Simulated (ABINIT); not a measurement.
# Electron bands of NaCl

NaCl (space group Fm3̄m, No. 225), a = 5.620 Å. The plot shows bands computed with PBE in ABINIT (a plane-wave cutoff of 1034 eV). Dots are the computed points. Zero is the top of the valence band.

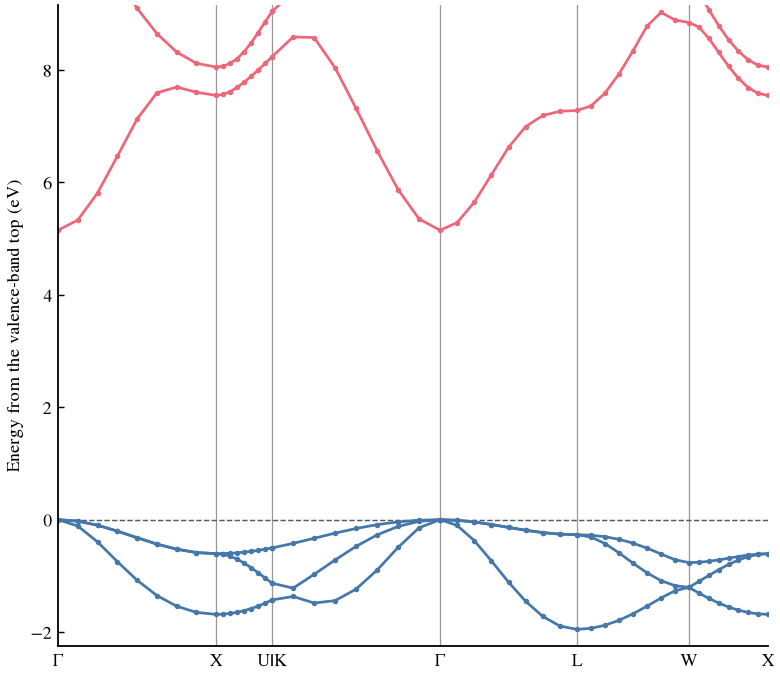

Both band edges lie at Γ on this path. The gap is 5.15 eV and direct on this path, to within 0.01 eV. The top valence bands (3 of them) reach down to −2.0 eV. Gaps from PBE tend to fall short of measured ones, often by a third or more.

Measured cost of this study's runs, whether or not they are used above (ABINIT, PBE, NaCl, 2 atoms, cutoff 38 Ha), all on 4 MPI ranks of Intel Xeon 6975P-C (Granite Rapids), shared host:

| run | k-mesh | wall time |
| --- | --- | --- |
| SCF | 6×6×6 | 5.5 s |
| bands | – | 7.7 s |

Each time is that of one step. Some steps read the files of earlier runs, which need not all be listed here.
